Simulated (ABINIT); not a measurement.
# Phonons of CsH (Fm-3m) against volume, part 4 of 5

Wanted: mode Grüneisen parameters of CsH (Fm-3m).

ABINIT 10.8.3; DFT LDA, scalar-relativistic, plane waves, PseudoDojo norm-conserving pseudopotentials.

So far, highest frequency (cm⁻¹): step 9 (dispersion) 740; step 14 (cell volume -2.0 %) 753.

The database entry behind the starting cell differs from later determinations by our own check (0.1 to 0.3 % short, probably kX units), so it need not match the best structure at ambient conditions.

## (15) Sums over the zone, volume × 0.98

Sums over the zone need many more wavevectors than were solved, so the interpolation is sampled on a dense mesh.

Input file anaddb.abi:

```
ddb_filepath "all_DDB"
output_file "anaddb.abo"
outdata_prefix "anaddb"
ifcflag 1
ngqpt 2 2 2
nqshft 1
q1shft 0.0 0.0 0.0
asr 1
chneut 1
dipdip 1
dipquad 0
quadquad 0
prtdos 2
ng2qpt 13 13 13
dosdeltae 4.5563e-06
ntemper 11
temperinc 100.0
tempermin 0.0
```

The run is started by

```
> OMP_NUM_THREADS=1 anaddb anaddb.abi > anaddb.log
```

Numbers of over 12 decimals in the logs are rounded to 6 here.

anaddb.abo, the main output file:

```text
[banners, grids, parts of the stress and lines that vanish by symmetry left out]
-outvars_anaddb: echo values of input variables ----------------------

 Flags :
[...]
Phonon DOS information :
[...]
Dielectric Tensor and Effective Charges
[...]
Effective charge tensors after
[...]
-Debye temperature from DOS:     0.1568353406E+03 (K)

-
```

Wall time 1.6 s (1 thread of Arm Neoverse V1, shared host).

Read from the output:

```yaml
zero_point_energy_per_atom: 58.01 meV
heat_capacity_at_300_k: 19.23 J/(mol atoms K)
vibrational_entropy_at_300_k: 35.69 J/(mol atoms K)
```

The phonon density of states has structure finer than the step of the table below, so its rows give means over 50 cm⁻¹, whole bins alone (the curve runs from -30 to 780 cm⁻¹). Peaks (cm⁻¹: height): 40.0: 0.136, 60.0: 0.0959, 535.0: 0.0393.

Tetrahedra. Table of phonon density of states by wavenumber; means over each step:

```csv
wavenumber (cm⁻¹),phonon density of states (1/cm⁻¹/cell)
0,0.00254
50,0.0578
100,0
150,0
200,0
250,0
300,0
350,0
400,0
450,3.5e-5
500,0.00859
550,0.0314
600,0.00579
650,0.00466
700,0.00632
750,0.00327
```

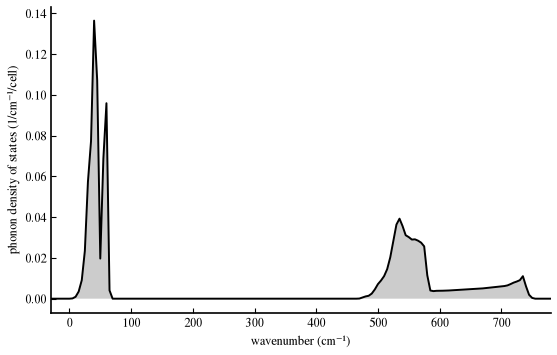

Phonon density of states, plotted against wavenumber.

## (16) Self-consistent run for the response, volume × 1.02

The response is built on these wavefunctions, so the potential is converged far more tightly than an energy would need.

Input file gs.abi:

```
# ground state
tolvrs 1.0d-16
prtden 1
prtwf 1

# basis, mesh and filling
ecut 31.0
ngkpt 6 6 6
nshiftk 1
shiftk 0.0 0.0 0.0
istwfk *1
occopt 1
nband 5
nstep 100
diemac 9.0
prtebands 0
prtgsr 0

# cell and atoms
acell 3*1.0 Angstrom
rprim 
    -3.067577601 0.0 3.067577601
    0.0 3.067577601 3.067577601
    -3.067577601 3.067577601 0.0
ntypat 2
znucl 55 1
natom 2
typat 1 2
xred 
    0.0 0.0 0.0
    0.5 0.5 0.5
pp_dirpath "./pseudo"
pseudos "Cs.upf, H.upf"
```

The run is started by

```
> OMP_NUM_THREADS=1 mpirun -n 4 abinit gs.abi > gs.log
```

gs.abo, the main output file:

```text
[banners, grids, parts of the stress and lines that vanish by symmetry left out]
- input  file    -> gs.abi
- output file    -> gs.abo
- root for input  files -> gsi
[...]
Symmetries : space group Fm -3 m (#225); Bravais cF (face-center cubic)
[...]
mpw =        3250          nfft =       91125          nkpt =          16
[...]
== DATASET  1 ==================================================================
[...]
cutoff_energies: {ecut:  31.0, pawecutdg:  -1.0, }
[...]
ETOT  1  -24.002969140330    -2.400E+01 9.298E-03 2.283E+02
 ETOT  2  -24.027521489892    -2.455E-02 1.524E-05 3.616E+00
 ETOT  3  -24.028206033294    -6.845E-04 8.813E-06 2.386E-01
 ETOT  4  -24.028223246815    -1.721E-05 6.219E-07 2.689E-04
 ETOT  5  -24.028223304821    -5.801E-08 1.373E-08 4.933E-05
[...]
ETOT 13  -24.028223310193    -7.425E-13 5.107E-18 5.536E-16
 ETOT 14  -24.028223310192     1.783E-12 8.435E-19 5.330E-17
 At SCF step   14       vres2   =  5.33E-17 < tolvrs=  1.00E-16 =>converged.
[...]
sigma(1 1)=  8.69176764E-06  sigma(3 2)=  0.00000000E+00
  sigma(2 2)=  8.69176764E-06  sigma(3 1)=  0.00000000E+00
  sigma(3 3)=  8.69176764E-06  sigma(2 1)=  0.00000000E+00
[...]
convergence: {deltae:  1.783E-12, res2:  5.330E-17, residm:  8.435E-19, diffor: null, }
etotal    :  -2.40282233E+01
[...]
sigma(1 1)=  8.69176764E-06  sigma(3 2)=  0.00000000E+00
  sigma(2 2)=  8.69176764E-06  sigma(3 1)=  0.00000000E+00
  sigma(3 3)=  8.69176764E-06  sigma(2 1)=  0.00000000E+00
[...]
- sigma(1 1)=  2.55720633E-01  sigma(3 2)=  0.00000000E+00
- sigma(2 2)=  2.55720633E-01  sigma(3 1)=  0.00000000E+00
- sigma(3 3)=  2.55720633E-01  sigma(2 1)=  0.00000000E+00
[...]
fcart     -0.0000000000E+00 -0.0000000000E+00 -0.0000000000E+00
           strten      8.6917676381E-06  8.6917676381E-06  8.6917676381E-06
================================================================================

[key lines of the parts left out:]
pressure_GPa:  -2.5572E-01
```

Wall time 6.6 s (4 MPI ranks).

This step gave:

| Quantity | Value |
| --- | --- |
| volume per atom | 28.87 Å³ |
| pressure | -0.2557 GPa |

## (17) Zone-centre response, volume × 1.02

The derivative of the wavefunctions by k comes first, since the response to a field is built on it; then the field and the displacements that symmetry doesn't supply are solved at q = 0.

It reads the wavefunctions written in step 16.

Input file dfpt_gamma.abi:

```
ndtset 2

# common to the responses
getwfk_filepath "gso_WFK"
kptopt 2
nqpt 1
qpt 0.0 0.0 0.0
asr 0
chneut 0

# d/dk
rfelfd1 2
rfdir1 1 1 1
iscf1 -3
tolwfr1 1.0d-20

# displacements, field
rfphon2 1
rfatpol2 1 2
rfdir2 1 1 1
rfelfd2 3
getddk2 1
tolvrs2 1.0d-10
prtwf2 0

# basis, mesh and filling
ecut 31.0
ngkpt 6 6 6
nshiftk 1
shiftk 0.0 0.0 0.0
istwfk *1
occopt 1
nband 5
nstep 100
diemac 9.0
prtebands 0
prtgsr 0

# cell and atoms
acell 3*1.0 Angstrom
rprim 
    -3.067577601 0.0 3.067577601
    0.0 3.067577601 3.067577601
    -3.067577601 3.067577601 0.0
ntypat 2
znucl 55 1
natom 2
typat 1 2
xred 
    0.0 0.0 0.0
    0.5 0.5 0.5
pp_dirpath "./pseudo"
pseudos "Cs.upf, H.upf"
```

The run is started by

```
> OMP_NUM_THREADS=1 mpirun -n 4 abinit dfpt_gamma.abi > dfpt_gamma.log
```

dfpt_gamma.abo, the main output file:

```text
[banners, grids, parts of the stress and lines that vanish by symmetry left out]
- input  file    -> dfpt_gamma.abi
- output file    -> dfpt_gamma.abo
- root for input  files -> dfpt_gammai
[...]
DATASET    1 : space group Fm -3 m (#225); Bravais cF (face-center cubic)
[...]
nfft =       91125          nkpt =         112
[...]
DATASET    2 : space group Fm -3 m (#225); Bravais cF (face-center cubic)
[...]
nfft =       91125          nkpt =         112
[...]
== DATASET  1 ==================================================================
[...]
cutoff_energies: {ecut:  31.0, pawecutdg:  -1.0, }
[...]
-  1.00000   1.00000  180309                  znucl, zion, pspdat
[...]
Perturbation : derivative vs k along direction   1
[...]
-ETOT  1  -10.019047938766     -1.002E+01 7.831E-02 0.000E+00
 ETOT  2  -10.024730619393     -5.683E-03 4.687E-04 0.000E+00
[...]
3    4   3    2        -1.1536194166         0.0000000000
  Phonon wavevector (reduced coordinates) :  0.00000  0.00000  0.00000
 Phonon energies in Hartree :
[...]
Phonon frequencies in cm-1    :
-  1.719171E-02  1.719428E-02  1.720196E-02  4.372918E+02  4.372918E+02
-  4.372918E+02
  Phonon at Gamma, with non-analyticity in the
[...]
Phonon energies in Hartree :
[...]
Phonon frequencies in cm-1    :
-  1.719171E-02  1.719428E-02  1.032431E-01  4.372918E+02  4.372918E+02
-  7.124252E+02
  Phonon at Gamma, with non-analyticity in the
[...]
Phonon energies in Hartree :
[...]
Phonon frequencies in cm-1    :
-  1.719171E-02  1.720196E-02  1.032419E-01  4.372918E+02  4.372918E+02
-  7.124252E+02
  Phonon at Gamma, with non-analyticity in the
[...]
Phonon energies in Hartree :
[...]
Phonon frequencies in cm-1    :
-  1.719428E-02  1.720196E-02  1.032414E-01  4.372918E+02  4.372918E+02
-  7.124252E+02
[...]
fcart2     0.0000000000E+00  0.0000000000E+00  0.0000000000E+00
           strten2     0.0000000000E+00  0.0000000000E+00  0.0000000000E+00
================================================================================
```

Elapsed: 2.2 min, on 4 MPI ranks.

Numbers from this step:

```yaml
miss_of_the_charge_sum_rule: 0.003935 e
largest_acoustic_frequency_at_the_zone_centre_before_the_sum_rule: 0.02 cm⁻¹
highest_optical_zone_centre_mode_no_lo_to_term: 437.3 cm⁻¹
lowest_optical_zone_centre_mode: 437.3 cm⁻¹
mean_high_frequency_dielectric_constant: 3.584
largest_born_charge_in_size_third_of_the_trace: 1.154 e
```

Born charge (rows field, columns displacement), before the sum rule (e), principal values of the symmetric part by kind of site:

```csv
atom,atoms with these values,low,middle,high,mean
Cs1,1,1.15,1.15,1.15,1.15
H2,1,-1.15,-1.15,-1.15,-1.15
```

In full for H2:

```
-1.15  0.00  0.00
 0.00 -1.15  0.00
 0.00  0.00 -1.15
```

## (18) Phonons on a q mesh, volume × 1.02

Linear response treats each wavevector in the unit cell, with no supercell; the 2×2×2 mesh fixes the range of the force constants to be had.

Input file dfpt_q.abi:

```
ndtset 2

# wavevectors
qpt1 0.5 0.0 0.0
qpt2 0.5 0.5 0.0

# displacements
getwfk_filepath "gso_WFK"
getwfq_filepath "gso_WFK"
kptopt 3
nqpt 1
rfphon 1
rfatpol 1 2
rfdir 1 1 1
tolvrs 1.0d-10
prtwf 0

# basis, mesh and filling
ecut 31.0
ngkpt 6 6 6
nshiftk 1
shiftk 0.0 0.0 0.0
istwfk *1
occopt 1
nband 5
nstep 100
diemac 9.0
prtebands 0
prtgsr 0

# cell and atoms
acell 3*1.0 Angstrom
rprim 
    -3.067577601 0.0 3.067577601
    0.0 3.067577601 3.067577601
    -3.067577601 3.067577601 0.0
ntypat 2
znucl 55 1
natom 2
typat 1 2
xred 
    0.0 0.0 0.0
    0.5 0.5 0.5
pp_dirpath "./pseudo"
pseudos "Cs.upf, H.upf"
```

The run is started by

```
> OMP_NUM_THREADS=1 mpirun -n 4 abinit dfpt_q.abi > dfpt_q.log
```

dfpt_q.abo, the main output file:

```text
[banners, grids, parts of the stress and lines that vanish by symmetry left out]
- input  file    -> dfpt_q.abi
- output file    -> dfpt_q.abo
- root for input  files -> dfpt_qi
[...]
DATASET    1 : space group Fm -3 m (#225); Bravais cF (face-center cubic)
[...]
nfft =       91125          nkpt =         216
[...]
DATASET    2 : space group Fm -3 m (#225); Bravais cF (face-center cubic)
[...]
nfft =       91125          nkpt =         216
[...]
== DATASET  1 ==================================================================
[...]
cutoff_energies: {ecut:  31.0, pawecutdg:  -1.0, }
[...]
Perturbation : displacement of atom   1   along direction   1
[...]
-ETOT  1   1.492166     -7.372E+02 3.124E+00 1.509E+03
 ETOT  2   1.100618     -3.915E-01 6.709E-03 3.871E+01
 ETOT  3   1.096111     -4.507E-03 2.234E-04 6.331E+01
 ETOT  4   1.092950     -3.161E-03 2.218E-05 8.483E-02
 ETOT  5   1.092929     -2.061E-05 2.327E-06 1.450E-01
[...]
== DATASET  2 ==================================================================
[...]
cutoff_energies: {ecut:  31.0, pawecutdg:  -1.0, }
[...]
Perturbation : displacement of atom   1   along direction   1
[...]
-ETOT  1   1.343379     -7.019E+02 3.122E+00 5.875E+02
[...]
At SCF step   11       vres2   =  7.23E-11 < tolvrs=  1.00E-10 =>converged.
[...]
Perturbation : displacement of atom   2   along direction   1
[...]
-ETOT  1   1.269288     -6.361E+01 2.567E-01 7.229E+03
[...]
ETOT 11  0.598707     -3.055E-12 2.123E-13 1.754E-10
 ETOT 12  0.598707     -2.558E-12 1.588E-14 5.757E-12
 At SCF step   12       vres2   =  5.76E-12 < tolvrs=  1.00E-10 =>converged.
[...]
Phonon wavevector (reduced coordinates) :  0.50000  0.50000  0.00000
 Phonon energies in Hartree :
[...]
Phonon frequencies in cm-1    :
-  2.907823E+01  2.907823E+01  5.810833E+01  4.582701E+02  4.582701E+02
-  5.086885E+02
[...]
strten1     0.0000000000E+00  0.0000000000E+00  0.0000000000E+00
           strten2     0.0000000000E+00  0.0000000000E+00  0.0000000000E+00
================================================================================
```

Run time: 3.5 min. Hardware: 4 MPI ranks; 14 min of CPU time.

Read from the output:

```yaml
lowest_mode_on_the_q_mesh_acoustic_ones_at_the_zone_centre_apart: 29.08 cm⁻¹
```

Frequencies (cm⁻¹) before the sum rule at the irreducible wavevectors but Γ, which is solved apart; negative means imaginary. Frequencies by wavevector:

```csv
q (fractions),star,mode 1,mode 2,mode 3,mode 4,mode 5,mode 6
0.5 0 0,4,40.6,40.6,63.45,550,550,726.4
0.5 0.5 0,3,29.08,29.08,58.11,458.3,458.3,508.7
```

## (19) Dispersion, volume × 1.02

anaddb transforms the dynamical matrices to force constants, with the dipole-dipole part treated apart, and back along the path; points of the mesh come back as solved, but for the sum rule and, in polar crystals, the LO-TO term at Γ; the rest is interpolation.

Input file anaddb.abi:

```
ddb_filepath "all_DDB"
output_file "anaddb.abo"
outdata_prefix "anaddb"
ifcflag 1
ngqpt 2 2 2
nqshft 1
q1shft 0.0 0.0 0.0
asr 1
chneut 1
dipdip 1
dipquad 0
quadquad 0
enunit 0
eivec 0
nph1l 62
qph1l 
    0.0 5.0d-06 5.0d-06 1.0
    0.0 0.05 0.05 1.0
    0.0 0.1 0.1 1.0
    0.0 0.15 0.15 1.0
    0.0 0.2 0.2 1.0
    0.0 0.25 0.25 1.0
    0.0 0.3 0.3 1.0
    0.0 0.35 0.35 1.0
    0.0 0.4 0.4 1.0
    0.0 0.45 0.45 1.0
    0.0 0.5 0.5 1.0
    0.0 0.5125 0.4875 1.0
    0.0 0.525 0.475 1.0
    0.0 0.5375 0.4625 1.0
    0.0 0.55 0.45 1.0
    0.0 0.5625 0.4375 1.0
    0.0 0.575 0.425 1.0
    0.0 0.5875 0.4125 1.0
    0.0 0.6 0.4 1.0
    0.0 0.6125 0.3875 1.0
    0.0 0.625 0.375 1.0
    -0.375 0.375 0.0 1.0
    -0.3375 0.3375 0.0 1.0
    -0.3 0.3 0.0 1.0
    -0.2625 0.2625 0.0 1.0
    -0.225 0.225 0.0 1.0
    -0.1875 0.1875 0.0 1.0
    -0.15 0.15 0.0 1.0
    -0.1125 0.1125 0.0 1.0
    -0.075 0.075 0.0 1.0
    -0.0375 0.0375 0.0 1.0
    0.0 5.0d-06 0.0 1.0
    0.0 0.05 0.0 1.0
    0.0 0.1 0.0 1.0
    0.0 0.15 0.0 1.0
    0.0 0.2 0.0 1.0
    0.0 0.25 0.0 1.0
    0.0 0.3 0.0 1.0
    0.0 0.35 0.0 1.0
    0.0 0.4 0.0 1.0
    0.0 0.45 0.0 1.0
    0.0 0.5 0.0 1.0
    -0.025 0.5 0.025 1.0
    -0.05 0.5 0.05 1.0
    -0.075 0.5 0.075 1.0
    -0.1 0.5 0.1 1.0
    -0.125 0.5 0.125 1.0
    -0.15 0.5 0.15 1.0
    -0.175 0.5 0.175 1.0
    -0.2 0.5 0.2 1.0
    -0.225 0.5 0.225 1.0
    -0.25 0.5 0.25 1.0
    -0.225 0.5 0.275 1.0
    -0.2 0.5 0.3 1.0
    -0.175 0.5 0.325 1.0
    -0.15 0.5 0.35 1.0
    -0.125 0.5 0.375 1.0
    -0.1 0.5 0.4 1.0
    -0.075 0.5 0.425 1.0
    -0.05 0.5 0.45 1.0
    -0.025 0.5 0.475 1.0
    0.0 0.5 0.5 1.0
```

Input file mrgddb.in:

```
all_DDB
merged
3
dfpt_gammao_DS2_DDB
dfpt_qo_DS1_DDB
dfpt_qo_DS2_DDB
```

The run is started by

```
> mrgddb < mrgddb.in > mrgddb.log
> OMP_NUM_THREADS=1 anaddb anaddb.abi > anaddb.log
```

anaddb.abo, the main output file:

```text
[banners, grids, parts of the stress and lines that vanish by symmetry left out]
-outvars_anaddb: echo values of input variables ----------------------

 Flags :
[...]
Dielectric Tensor and Effective Charges
[...]
Effective charge tensors after
[...]
Phonon wavevector (reduced coordinates) :  0.00000  0.00001  0.00001
 Phonon energies in Hartree :
[...]
Phonon frequencies in cm-1    :
-  0.000000E+00  0.000000E+00  0.000000E+00  4.372912E+02  4.372912E+02
-  7.116792E+02
[...]
Phonon wavevector (reduced coordinates) :  0.00000  0.05000  0.05000
 Phonon energies in Hartree :
[...]
Phonon frequencies in cm-1    :
-  6.819622E+00  6.819622E+00  1.458417E+01  4.425828E+02  4.425828E+02
-  7.104521E+02
[...]
Phonon wavevector (reduced coordinates) :  0.00000  0.10000  0.10000
 Phonon energies in Hartree :
[...]
Phonon frequencies in cm-1    :
-  1.291509E+01  1.291509E+01  2.812244E+01  4.562958E+02  4.562958E+02
-  7.060135E+02
[...]
Phonon energies in Hartree :
[...]
Phonon frequencies in cm-1    :
-  4.049797E+01  4.247084E+01  6.146171E+01  5.366013E+02  5.456053E+02
-  6.935788E+02
  Phonon wavevector (reduced coordinates) : -0.10000  0.50000  0.10000
 Phonon energies in Hartree :
[...]
Phonon frequencies in cm-1    :
-  4.054398E+01  4.353966E+01  5.997006E+01  5.278416E+02  5.421658E+02
-  6.703906E+02
  Phonon wavevector (reduced coordinates) : -0.12500  0.50000  0.12500
 Phonon energies in Hartree :
[...]
Phonon frequencies in cm-1    :
-  4.074750E+01  4.453684E+01  5.812190E+01  5.187111E+02  5.379509E+02
-  6.434342E+02
  Phonon wavevector (reduced coordinates) : -0.15000  0.50000  0.15000
 Phonon energies in Hartree :
[...]
Phonon frequencies in cm-1    :
[...]
Phonon wavevector (reduced coordinates) : -0.02500  0.50000  0.47500
 Phonon energies in Hartree :
[...]
Phonon frequencies in cm-1    :
-  2.940352E+01  2.977609E+01  5.796942E+01  4.596104E+02  4.598223E+02
-  5.092808E+02
  Phonon wavevector (reduced coordinates) :  0.00000  0.50000  0.50000
 Phonon energies in Hartree :
[...]
Phonon frequencies in cm-1    :
-  2.907824E+01  2.907824E+01  5.810835E+01  4.582696E+02  4.582696E+02
-  5.086881E+02
-
```

It took 0.62 s on 1 thread.

Anaddb, dipole-dipole term. Phonon branches along the path, in cm⁻¹:

```csv
point,branch 1,branch 2,branch 3,branch 4,branch 5,branch 6
Γ,0,0,0,437,437,712
X,29,29,58,458,458,509
U,37,49,52,486,532,546
jump to K,37,49,52,486,532,546
Γ,0,0,0,437,437,712
L,41,41,63,550,550,726
W,46,46,47,518,522,522
X,29,29,58,458,458,509
```

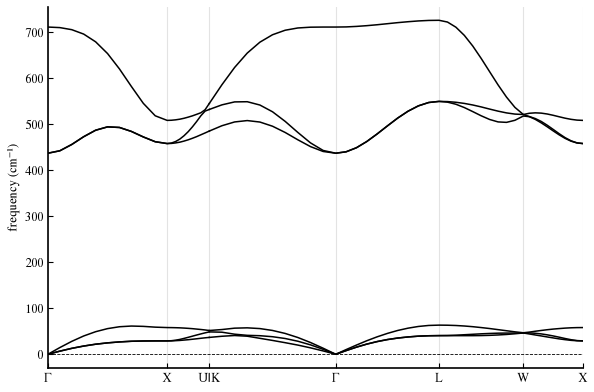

Phonon branches along the path.

(Part 4 of 5 ends here.)

[Host names and launcher messages were left out of these logs when they were recorded.]

[Logs are printed without paths, hosts, clocks, repeated set-up lines and the standing remarks that a program may print on its own settings, such as how far it seeks lower states.]

[Hosts, paths, dates, database ids (printed as entryN), source tags and the programs' standing remarks are cut or masked in the printed files.]
